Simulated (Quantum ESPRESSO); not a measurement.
# The band structure of SrTiO₃

Tausonite (SrTiO₃), cubic, space group Pm3̄m (No. 221); a = 3.905 Å. The bands below were taken from a PBE calculation by Quantum ESPRESSO (a plane-wave cutoff of 1034 eV). Dots are the computed points. Zero is the top of the valence band.

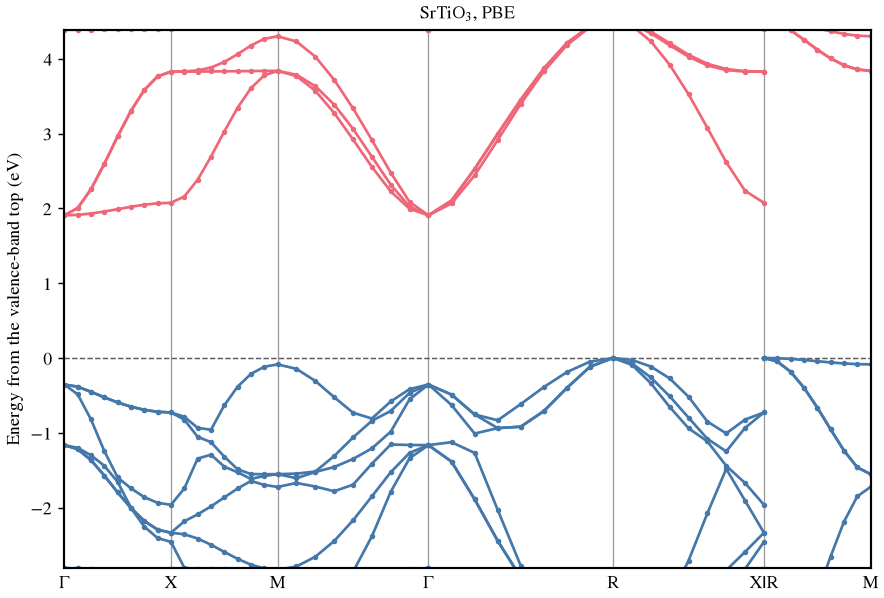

## Questions

1. Where on the path does the valence band peak?
2. Where does the lowest empty state lie?
3. Is the gap on this path direct, and how large is it?

## Answers

1. At R.
2. At Γ.
3. Indirect, 1.91 eV; the smallest vertical gap is 2.26 eV.

PBE as a rule gives too small a gap, so the measured one is probably larger.

Measured cost of this study's runs, whether or not they are used above (Quantum ESPRESSO's pw.x, PBE, SrTiO3, 5 atoms, cutoff 76 Ry), all on 8 MPI ranks of AMD EPYC 7R43 (Zen 3), shared host:

| run | k-mesh | wall time |
| --- | --- | --- |
| SCF | 6×6×6 | 15 s |
| bands at fixed density | – | 9 s |

Each time is that of one step. Some steps read the files of earlier runs, which need not all be listed here.

[This study's Quantum ESPRESSO runs used version 7.5.]
